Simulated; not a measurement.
Run report: C$_{2}$H$_{9}$FSi, single-point calculation

C$_{2}$H$_{9}$FSi, computed with RKS PBE0-D4/def2-TZVPP.

The geometry is the reactant side of a reaction. The reaction was set up to form Si1–C7 and F2–H6 and to break Si1–F2 and H6–C7 (atoms counted from 1 in the order of the input); sticks are drawn by distance alone. The geometry comes from this level: PBE0-D4/def2-TZVP.

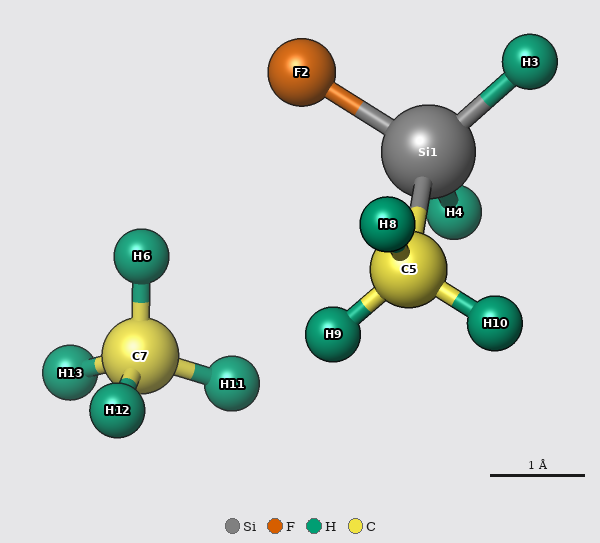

**Figure 1.** The input geometry (ball-and-stick view, seen at a tilt; atoms are numbered from 1 in the order of the input).

Input file
```yaml
crystal:
  periodic: [false, false, false]
  atoms:
    - {symbol: Si, position_ang: [-0.038626, -1.160502, -1.291428]}
    - {symbol: F, position_ang: [1.400251, -0.460397, -1.422802]}
    - {symbol: H, position_ang: [-0.035932, -2.334967, -2.200349]}
    - {symbol: H, position_ang: [-1.052447, -0.176826, -1.748318]}
    - {symbol: C, position_ang: [-0.320888, -1.664902, 0.468870]}
    - {symbol: H, position_ang: [1.016353, 1.724787, 0.155186]}
    - {symbol: C, position_ang: [0.241570, 2.221405, 0.738563]}
    - {symbol: H, position_ang: [0.445044, -2.368435, 0.802861]}
    - {symbol: H, position_ang: [-0.307002, -0.796894, 1.131307]}
    - {symbol: H, position_ang: [-1.295072, -2.152685, 0.565913]}
    - {symbol: H, position_ang: [-0.737994, 1.985629, 0.322143]}
    - {symbol: H, position_ang: [0.289231, 1.884314, 1.774154]}
    - {symbol: H, position_ang: [0.395810, 3.299475, 0.703900]}
basis:
  gaussian: {orbitals: def2-TZVPP}
hamiltonian: {xc: pbe0, dispersion: d4}
output: {orbitals: {seedname: orbitals}}
```

Launched with:
```bash
dft run in.yaml --threads 4 --pin off --events-out ev --progress --plain --max-ram 9574MiB
```

Output
```
Functional definition: PBE0
  name "PBE0"
  cite "Adamo & Barone, J. Chem. Phys. 110, 6158 (1999) doi:10.1063/1.478522"
  cite "Perdew, Burke & Ernzerhof, Phys. Rev. Lett. 77, 3865 (1996) doi:10.1103/PhysRevLett.77.3865"
  parent pbe
  parameter a = 0.25
  parameter kappa = 0.804
  parameter beta = 0.06672455060314922
  exchange = (1 - a)*pbe_x(kappa = kappa, mu = beta*pi^2/3) + a*exact_x
  correlation = pbe_c(beta = beta)
1338 factors; their error is unknown
mean field evaluation 1: about -12800.9047 eV, gradient 7.0e1 eV
mean field evaluation 2: about -12797.9611 eV, gradient 7.7e1 eV
mean field evaluation 4: about -12810.9252 eV, gradient 3.9e0 eV
mean field evaluation 8: about -12810.9491 eV, gradient 3.6e-2 eV
mean field evaluation 16: about -12810.9662 eV, gradient 4.6e-5 eV
mean field -12810.96617799 eV, -470.7943234563 hartree, gradient 4.6e-5 eV, S^2 0.000000; 0 other end points of the search recorded, 0 dependent functions left out
reference -12810.96621298 eV, -470.7943247424 hartree; 22, 22 occupied and 239, 239 virtual orbitals, 1338 factors
Total energy: -12811.12161225 eV, -470.8000355600 hartree
```

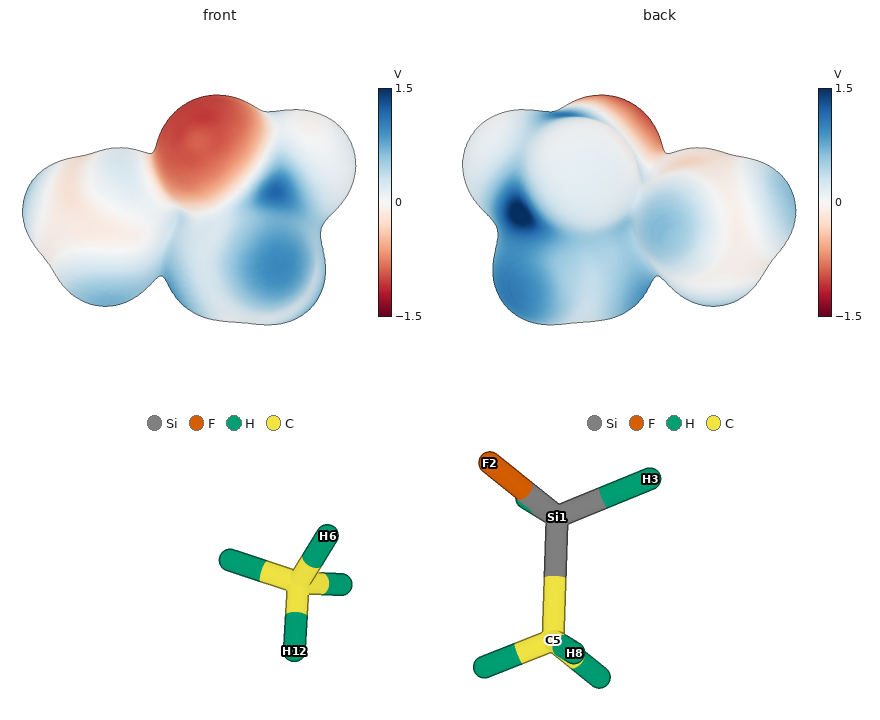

**Figure 2.** The molecular electrostatic potential painted on the density surface at 0.002 e/bohr³, seen at a tilt and from behind; the colour scale runs from red (negative) to blue (positive). The bare structure is drawn below in the same view. A positive charge is drawn to the negative regions and a negative charge to the positive ones.

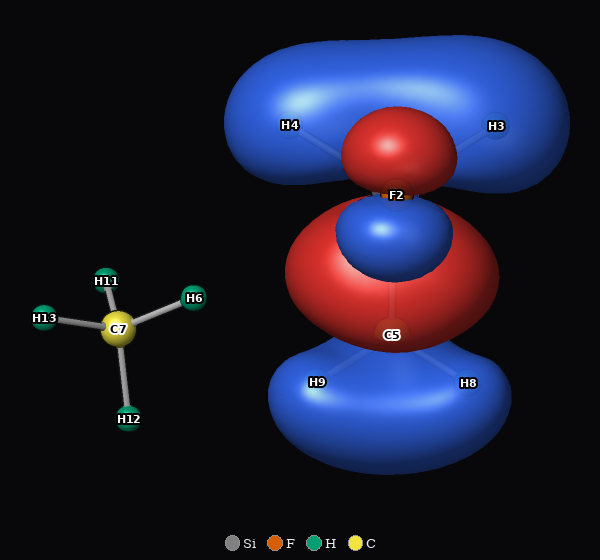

**Figure 3.** One frontier orbital at ±0.08 Å⁻³ᐟ² (blue and red are the two phases), seen at a tilt. The HOMO, at −9.23 eV. By Hirshfeld shares it lies mainly on C5 (35 %), Si1 (25 %), F2 (10 %) and H3 (10 %).

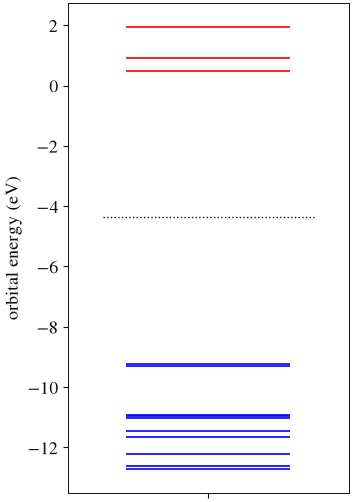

**Figure 4.** Orbital energies near the frontier; the dotted line parts filled from empty levels, and levels within 0.02 eV of each other stand side by side. Highest filled −9.23 eV, lowest empty 0.48 eV, 9.71 eV apart.

Results in brief

```csv
quantity,value
outcome,converged
total energy,−12811.1216 eV
mean-field energy,−12810.9662 eV
dispersion energy,−0.1554 eV
SCF solution under orbital rotations,stable
HOMO,−9.23 eV
LUMO,0.48 eV
hardware,"4 threads of Intel Xeon @ 2.50GHz, 180 GiB of memory available, shared host"
wall time,5.5 s (CPU time 18 s)
peak memory,0.58 GiB
```
